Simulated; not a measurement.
## Single-point calculation, with input and output: W2BS4 (part 1 of 2)

The run: single-point calculation of W2BS4 (slab, 7 atoms in the cell). Method and program: DFT PBE+D3(BJ), scalar-relativistic, plane waves, PAW, spin-polarised.

The structure derives from an entry of the Crystallography Open Database. It belongs to a series of runs on one base structure; here: B lifted by +0.30 A from its best place. Figures and captions count atoms from 1; the log counts them from 0 in places.

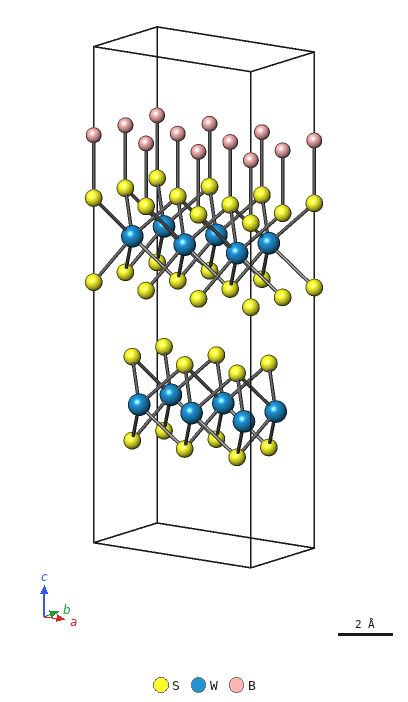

The structure (ball-and-stick view of the 3 × 2 repeat of the cell, with the vacuum cut short, seen slightly off an axis). An atom can appear more than once, as a periodic image.

### Input file
```yaml
crystal:
  lattice:
    - [3.1572031357, 0.0, 0.0]
    - [-1.5786015678, 2.7342181204, 0.0]
    - [0.0, 0.0, 28.1845726501]
  atoms:
    - { symbol: S, position: [0.3333333333, 0.6666666667, 0.3015834267] }
    - { symbol: W, position: [0.6666666667, 0.3333333333, 0.3574026073] }
    - { symbol: S, position: [0.3333333333, 0.6666666667, 0.4131787546] }
    - { symbol: S, position: [0.0, 0.0, 0.5171418552] }
    - { symbol: W, position: [0.3333333333, 0.6666666667, 0.5729969008] }
    - { symbol: S, position: [0.0, 0.0, 0.6289771281] }
    - { symbol: B, position: [0.0, 0.0, 0.7125151315], spin: 1.0 }
basis:
  ecutwfc: 420
kpoints:
  mp_grid: { grid: [9, 9, 1] }
hamiltonian:
  xc: pbe
  dispersion: d3bj
scf:
  occupations: { method: gaussian, width: 0.05 }
output:
  forces: true
  stress: true
  eigenvalues: true
  populations: true
  write_density: true
  write_potential: true
  elf: true
  volumetric_format: npy
magnetization:
  spin_polarized: true
efield:
  axis: 3
  dipole_correction: true
  ramp_width: 0.04
```

Hardware: 2 threads of Intel Xeon (Granite Rapids), 32 GiB of memory available, shared host.

Command:
```bash
dft run input.yaml --threads 2 --pin off --max-ram 5120MiB --backend cpu --events-out ev --progress --plain --runs-dir out
```

### What the program printed
```
Engine: dft, x86_64-unknown-linux-gnu
Pseudopotentials: kind: paw
Pseudopotential: S, paw, valence charge 6, recommended cutoff 420 eV (normal), S.paw
Pseudopotential: W, paw, valence charge 14, recommended cutoff 420 eV (normal), W.paw
Pseudopotential: B, paw, valence charge 3, recommended cutoff 420 eV (normal), B.paw
Functional definition: PBE
  parameter kappa = 0.804
  parameter beta = 0.06672455060314922
  exchange = pbe_x(kappa = kappa, mu = beta*pi^2/3)
  correlation = pbe_c(beta = beta)
Crystal: 7 atoms, lattice volume = 243.303 Å³
Basis set: ecut = 420 eV, 4691 PW (Γ), exchange–correlation on 48×48×384 points (8 copies of the dense FFT grid, shifted against one another)
Bands: 35, of which v1, the nominal top of the filled ones, is band 28 counted from 1 (27 counted from 0)
Symmetry: 6 space group operations
k-points: 12 of 81 (time reversal used)
Non-local potential: S, projectors of the file, l = 0: 2, l = 1: 2, l = 2: 2
Non-local potential: W, projectors of the file, l = 0: 3, l = 1: 2, l = 2: 2, l = 3: 1
Non-local potential: B, projectors of the file, l = 0: 2, l = 1: 2, l = 2: 1
PAW form: soft (Blöchl's): semilocal exchange-correlation on the pseudo side does not see the compensation charge
PAW one-centre angular grid: S, 110 points (default); XC on 64 Gauss nodes
PAW one-centre angular grid: W, 590 points (default); XC on 64 Gauss nodes
PAW one-centre angular grid: B, 110 points (default); XC on 64 Gauss nodes
Starting moments: Σ|m| = 1 μB on 1 of 7 sites
Initial wavefunctions: pseudopotential atomic-orbital guess
Functional: x = pbe(κ = 0.804, μ = 0.2195149727645171), c = pbe(β = 0.06672455060314922)
SCF iter   1: F=—  HF=-24537.294969 eV  |F-HF|=—  |Δ(HF+E_count)|=         —  Δρ=1.64e-2 (↑1.64e-2 ↓1.64e-2)  dr2=2.56e0  dr2_m=6.13e-2  M=0.409 μB ∫|m|=0.427 μB  β_m=0.51  ethr=3.10e-3  p=-0.000 e·Å  D=-1.15e-7 V/Å  ΔV_dip=0.00 eV  dr2_dipole=1.60e-2  V_vac-E_F(+/−)=5.07/5.07 eV  ⟨swp⟩=9.0  Hψ=4384  notcnv=0
Mixer restart at iter 1: flushing history
efield: sawtooth ramp at fractional position 0.9870 (placed from the atoms, in the widest stretch of the axis that holds none; the zero of the levels goes with the place), width 0.0400; the density the first Hamiltonian is built on has a dipole p = -0.000 e·Å; the dipole correction subtracts the counter field D = -1.15e-7 V/Å, which shifts the + side's vacuum level by +0.00 eV against the − side's; the planar-averaged density in the ramp window peaks in size at 6.1e-7 e/Å³
preconditioner: auto → Resta (q_TF=auto, 2.129 Å⁻¹)  ε∞=4.0  [insulator: Δε(μ)=0.084 eV  Ē_g=8.530 eV  σ=0.050 eV  W_gap=0.52  n_scr=18 (ndim 8)  ℏωp=14.9 eV  f_vac=0.470  D(μ)=2.61/eV (n_scr^D=12)  ε∞_Penn≈4.0  vacuum switching on, ρ_ref=5.3e-3 e/Å³]
spin=Collinear: Resta preconditioning applied to the charge; magnetization (m = ρ↑ − ρ↓) channel mixes plain (no charge-response kernel on spin).
SCF iter   2: F=—  HF=-24536.877376 eV  |F-HF|=—  |Δ(HF+E_count)|=   4.18e-1  Δρ=1.08e-2 (↑1.08e-2 ↓1.02e-2)  dr2=1.14e0  dr2_m=3.43e-2  M=0.289 μB ∫|m|=0.297 μB  β_m=0.51  ethr=3.10e-3  p=-0.016 e·Å  D=-1.22e-2 V/Å  ΔV_dip=0.34 eV  dr2_dipole=1.85e-2  V_vac-E_F(+/−)=5.30/4.95 eV  ⟨swp⟩=2.8  Hψ=1451  notcnv=0  defer=47  κ⁻¹=1.0e0(r=1)
density mixer auto → broyden: gapped, with many states about μ (density of states about μ 0.75 of a free-electron gas's, 18 screened modes)
SCF iter   3: F=—  HF=-24536.737550 eV  |F-HF|=—  |Δ(HF+E_count)|=   1.40e-1  Δρ=7.45e-3 (↑6.97e-3 ↓7.45e-3)  dr2=7.18e-1  dr2_m=2.07e-2  M=0.045 μB ∫|m|=0.066 μB  β_m=0.33  ethr=2.08e-3  p=0.003 e·Å  D=2.08e-3 V/Å  ΔV_dip=-0.06 eV  dr2_dipole=1.58e-1  V_vac-E_F(+/−)=5.00/5.06 eV  ⟨swp⟩=2.3  Hψ=1102  notcnv=0  defer=48  κ⁻¹=4.4e-1(r=2)
SCF iter   4: F=—  HF=-24536.635465 eV  |F-HF|=—  |Δ(HF+E_count)|=   1.02e-1  Δρ=4.15e-3 (↑4.03e-3 ↓4.15e-3)  dr2=1.44e-1  dr2_m=6.02e-3  M=0.024 μB ∫|m|=0.037 μB  β_m=0.30  ethr=1.31e-3  p=-0.028 e·Å  D=-2.09e-2 V/Å  ΔV_dip=0.59 eV  dr2_dipole=1.26e-2  V_vac-E_F(+/−)=5.25/4.66 eV  ⟨swp⟩=2.1  Hψ=1156  notcnv=0  defer=47  κ⁻¹=4.8e-2(r=3)
SCF iter   5: F=—  HF=-24536.598706 eV  |F-HF|=—  |Δ(HF+E_count)|=   3.68e-2  Δρ=1.61e-3 (↑1.61e-3 ↓1.59e-3)  dr2=2.34e-2  dr2_m=2.94e-4  M=-0.000 μB ∫|m|=0.024 μB  β_m=0.30  ethr=2.62e-4  p=-0.049 e·Å  D=-3.64e-2 V/Å  ΔV_dip=1.03 eV  dr2_dipole=1.03e-3  V_vac-E_F(+/−)=5.36/4.34 eV  ⟨swp⟩=2.2  Hψ=1314  notcnv=0  defer=50  κ⁻¹=1.8e-3(r=4)
SCF iter   6: F=—  HF=-24536.594744 eV  |F-HF|=—  |Δ(HF+E_count)|=   3.96e-3  Δρ=6.42e-4 (↑6.42e-4 ↓5.96e-4)  dr2=8.33e-3  dr2_m=6.06e-5  M=0.002 μB ∫|m|=0.013 μB  β_m=0.30  ethr=4.26e-5  p=-0.044 e·Å  D=-3.30e-2 V/Å  ΔV_dip=0.93 eV  dr2_dipole=2.12e-3  V_vac-E_F(+/−)=5.25/4.32 eV  ⟨swp⟩=2.0  Hψ=1279  notcnv=0  defer=50  κ⁻¹=3.8e-4(r=5)
SCF iter   7: F=—  HF=-24536.594791 eV  |F-HF|=—  |Δ(HF+E_count)|=   4.67e-5  Δρ=3.64e-4 (↑2.88e-4 ↓3.64e-4)  dr2=2.44e-3  dr2_m=7.95e-5  M=-0.002 μB ∫|m|=0.010 μB  β_m=0.63  ethr=1.51e-5  p=-0.051 e·Å  D=-3.83e-2 V/Å  ΔV_dip=1.08 eV  dr2_dipole=8.37e-4  V_vac-E_F(+/−)=5.26/4.18 eV  ⟨swp⟩=2.0  Hψ=1023  notcnv=0  defer=50  κ⁻¹=1.3e-4(r=6)
SCF iter   8: F=—  HF=-24536.595076 eV  |F-HF|=—  |Δ(HF+E_count)|=   2.86e-4  Δρ=2.14e-4 (↑2.10e-4 ↓2.14e-4)  dr2=2.70e-4  dr2_m=2.80e-5  M=0.001 μB ∫|m|=0.005 μB  β_m=1.00  ethr=4.43e-6  p=-0.049 e·Å  D=-3.65e-2 V/Å  ΔV_dip=1.03 eV  dr2_dipole=7.90e-7  V_vac-E_F(+/−)=5.22/4.19 eV  ⟨swp⟩=1.5  Hψ=985  notcnv=0  defer=50  κ⁻¹=5.0e-5(r=7)
SCF iter   9: F=—  HF=-24536.595187 eV  |F-HF|=—  |Δ(HF+E_count)|=   1.11e-4  Δρ=9.65e-5 (↑8.50e-5 ↓9.65e-5)  dr2=2.51e-4  dr2_m=4.77e-7  M=0.002 μB ∫|m|=0.002 μB  β_m=0.36  ethr=4.91e-7  p=-0.048 e·Å  D=-3.60e-2 V/Å  ΔV_dip=1.02 eV  dr2_dipole=8.94e-5  V_vac-E_F(+/−)=5.19/4.18 eV  ⟨swp⟩=2.1  Hψ=1310  notcnv=0  defer=50  κ⁻¹=8.7e-6(r=8)
SCF iter  10: F=—  HF=-24536.595165 eV  |F-HF|=—  |Δ(HF+E_count)|=   2.20e-5  Δρ=4.03e-5 (↑4.03e-5 ↓3.82e-5)  dr2=1.66e-5  dr2_m=2.25e-6  M=0.001 μB ∫|m|=0.002 μB  β_m=0.67  ethr=4.56e-7  p=-0.050 e·Å  D=-3.68e-2 V/Å  ΔV_dip=1.04 eV  dr2_dipole=5.31e-6  V_vac-E_F(+/−)=5.19/4.15 eV  ⟨swp⟩=2.0  Hψ=1132  notcnv=0  defer=50  κ⁻¹=9.8e-7(r=8)
SCF iter  11: F=—  HF=-24536.595173 eV  |F-HF|=—  |Δ(HF+E_count)|=   7.33e-6  Δρ=2.24e-5 (↑1.97e-5 ↓2.24e-5)  dr2=6.60e-6  dr2_m=5.06e-7  M=0.000 μB ∫|m|=0.001 μB  β_m=0.30  ethr=3.02e-8  p=-0.049 e·Å  D=-3.66e-2 V/Å  ΔV_dip=1.03 eV  dr2_dipole=1.93e-6  V_vac-E_F(+/−)=5.18/4.15 eV  ⟨swp⟩=2.4  Hψ=1230  notcnv=0  defer=50  κ⁻¹=1.3e-6(r=8)
SCF iter  12: F=—  HF=-24536.595174 eV  |F-HF|=—  |Δ(HF+E_count)|=   1.54e-6  Δρ=8.18e-6 (↑8.18e-6 ↓5.12e-6)  dr2=3.00e-7  dr2_m=4.22e-8  M=-0.000 μB ∫|m|=0.000 μB  β_m=0.70  ethr=1.20e-8  p=-0.049 e·Å  D=-3.67e-2 V/Å  ΔV_dip=1.03 eV  dr2_dipole=8.72e-9  V_vac-E_F(+/−)=5.18/4.15 eV  ⟨swp⟩=2.1  Hψ=1193  notcnv=0  defer=50  κ⁻¹=2.1e-6(r=8)
SCF iter  13: F=—  HF=-24536.595174 eV  |F-HF|=—  |Δ(HF+E_count)|=   3.25e-8  Δρ=5.08e-6 (↑5.08e-6 ↓4.04e-6)  dr2=1.24e-7  dr2_m=1.24e-8  M=-0.000 μB ∫|m|=0.000 μB  β_m=0.62  ethr=5.45e-10  p=-0.049 e·Å  D=-3.67e-2 V/Å  ΔV_dip=1.03 eV  dr2_dipole=1.11e-8  V_vac-E_F(+/−)=5.18/4.15 eV  ⟨swp⟩=2.2  Hψ=1256  notcnv=0  defer=50  κ⁻¹=9.2e-7(r=8)
SCF iter  14: F=—  HF=-24536.595174 eV  |F-HF|=—  |Δ(HF+E_count)|=   9.87e-8  Δρ=1.97e-6 (↑1.82e-6 ↓1.97e-6)  dr2=1.33e-8  dr2_m=4.67e-9  M=-0.000 μB ∫|m|=0.000 μB  β_m=0.40  ethr=2.26e-10  p=-0.049 e·Å  D=-3.66e-2 V/Å  ΔV_dip=1.03 eV  dr2_dipole=4.21e-10  V_vac-E_F(+/−)=5.18/4.15 eV  ⟨swp⟩=2.5  Hψ=1307  notcnv=0  defer=50  κ⁻¹=3.1e-7(r=8)
SCF iter  15: F=—  HF=-24536.595174 eV  |F-HF|=—  |Δ(HF+E_count)|=   2.08e-8  Δρ=1.17e-6 (↑1.16e-6 ↓1.17e-6)  dr2=3.17e-9  dr2_m=2.27e-9  M=-0.000 μB ∫|m|=0.000 μB  β_m=0.30  ethr=2.42e-11  p=-0.049 e·Å  D=-3.66e-2 V/Å  ΔV_dip=1.03 eV  dr2_dipole=9.03e-13  V_vac-E_F(+/−)=5.18/4.15 eV  ⟨swp⟩=2.2  Hψ=1232  notcnv=0  defer=50  κ⁻¹=6.9e-7(r=8)
SCF iter  16: F=—  HF=-24536.595174 eV  |F-HF|=—  |Δ(HF+E_count)|=   7.20e-9  Δρ=4.70e-7 (↑4.62e-7 ↓4.70e-7)  dr2=7.75e-10  dr2_m=3.33e-10  M=0.000 μB ∫|m|=0.000 μB  β_m=0.30  ethr=5.77e-12  p=-0.049 e·Å  D=-3.66e-2 V/Å  ΔV_dip=1.03 eV  dr2_dipole=8.35e-11  V_vac-E_F(+/−)=5.18/4.15 eV  ⟨swp⟩=2.9  Hψ=1414  notcnv=0  defer=50  κ⁻¹=4.1e-7(r=8)
SCF iter  17: F=—  HF=-24536.595174 eV  |F-HF|=—  |Δ(HF+E_count)|=  2.84e-10  Δρ=2.94e-7 (↑2.73e-7 ↓2.94e-7)  dr2=1.71e-10  dr2_m=1.43e-10  M=0.000 μB ∫|m|=0.000 μB  β_m=1.00  ethr=1.41e-12  p=-0.049 e·Å  D=-3.66e-2 V/Å  ΔV_dip=1.03 eV  dr2_dipole=1.17e-11  V_vac-E_F(+/−)=5.18/4.15 eV  ⟨swp⟩=14.6  Hψ=6051  notcnv=0  κ⁻¹=3.2e-7(r=8)
SCF iter  18: F=-24536.595174 eV  HF=-24536.595174 eV  |F-HF|=7.28e-11  |Δ(HF+E_count)|=  9.90e-10  Δρ=1.25e-7 (↑9.73e-8 ↓1.25e-7)  dr2=3.45e-11  dr2_m=2.00e-11  M=0.000 μB ∫|m|=0.000 μB  ethr=1.00e-12  p=-0.049 e·Å  D=-3.66e-2 V/Å  ΔV_dip=1.03 eV  dr2_dipole=6.40e-13  V_vac-E_F(+/−)=5.18/4.15 eV  ⟨swp⟩=8.4  Hψ=4615  notcnv=0
SCF 1 converged in 18 iterations: F = -24536.595174 eV  dr2 = 3.45e-11
  greatest PAW one-centre occupation: 1.000 electrons in one spin orbital (limit 2), on the W atom at site 1 (counted from 0), in its partial waves of l = 0
```

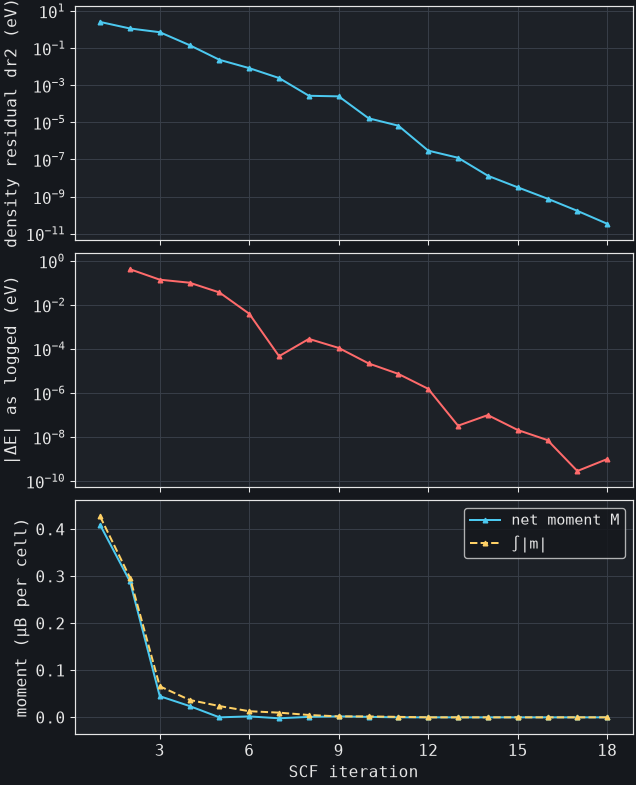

Convergence of the self-consistent field: density residual dr2, size of the energy change and magnetic moment against the SCF iteration. The residual falls at every step. The net moment goes from 0.4 to 0.0 μB per cell, and ∫|m| falls to zero.

Time and hardware: the PBE+D3(BJ) single point behind this (7 atoms in its input) needed 11 s of wall time on 2 threads of Intel Xeon 6975P-C (Granite Rapids). The machine was shared with other jobs. The program was a development build.
